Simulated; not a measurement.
# Charge states of V_F in KAsF₆

An F vacancy (V_F) in KAsF₆ (R3̄), in a supercell of 64 atoms. The total energies were computed with PBEsol. Formation energies are given with chemical potentials of the pure elements. For F this is the F-rich limit, where the defect costs the most; other conditions shift all charge states alike. The solid line is the lowest formation energy, dotted lines continue each charge state, and the slope is the charge.

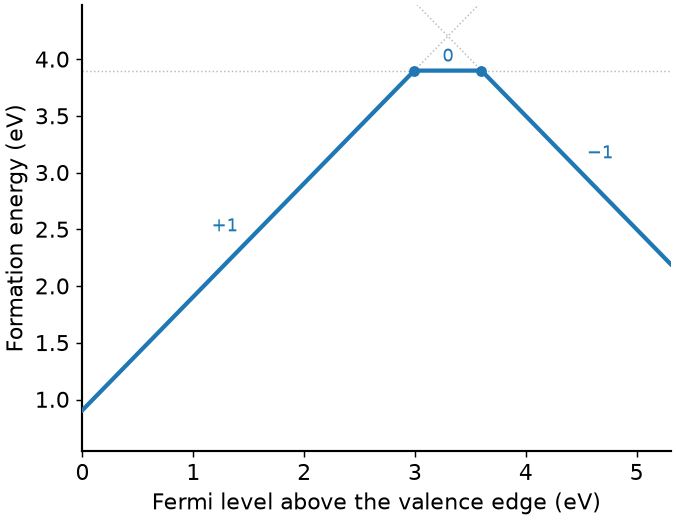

As the Fermi level rises through the gap, the lowest state goes +1 → 0 → −1. The transition levels are ε(+1/0) = 2.99 eV and ε(0/−1) = 3.60 eV above the valence edge.

Charge states from +1 to −1 were run. Charged states carry corrections for the periodic images and the potential's zero, of up to 0.39 eV. The gap of 5.31 eV is that of PBEsol, which is as a rule too small; with a hybrid functional levels can move by an eV or more too. Whether KAsF₆ takes this structure at room conditions isn't tested here.

Measured cost of this study's runs, whether or not they are used above, all on 4 threads of Arm Neoverse V2, shared host:

| run | level | formula | atoms | charge | k-mesh | cutoff | runs | wall time |
| --- | --- | --- | --- | --- | --- | --- | --- | --- |
| relaxation of atoms | PBEsol | K8As8F47 | 63 | -1 | 1×1×1 | 420 eV | 1 | 2.4 min |
| relaxation of atoms | PBEsol, spin-polarised | K8As8F47 | 63 | 0 | 1×1×1 | 420 eV | 1 | 3.6 min |
| relaxation of atoms | PBEsol | K8As8F47 | 63 | +1 | 1×1×1 | 420 eV | 1 | 4.1 min |
| relaxation of atoms and bands | PBEsol | KAsF6 | 8 | 0 | 2×2×2 | 420 eV | 1 | 3.3 s |
| SCF, from a saved state | PBEsol | K8As8F47 | 63 | -1 | 2×2×2 | 420 eV | 1 | 82 s |
| SCF, from a saved state | PBEsol, spin-polarised | K8As8F47 | 63 | 0 | 2×2×2 | 420 eV | 2 | 3.7 to 3.9 min each |
| SCF and fields at the nuclei, from a saved state | PBEsol, spin-polarised | K8As8F47 | 63 | 0 | 2×2×2 | 420 eV | 1 | 2.7 min |
| SCF, from a saved state | PBEsol | K8As8F47 | 63 | +1 | 2×2×2 | 420 eV | 1 | 86 s |
| SCF and bands | PBEsol | KAsF6 | 8 | 0 | 4×4×4 | 420 eV | 1 | 3.7 s |
| place-levels (post-processing) | PBEsol | K8As8F47 | 63 | 0 | – | – | 1 | 0.24 s |

Each time is that of one step. Some steps read the files of earlier runs, which need not all be listed here.
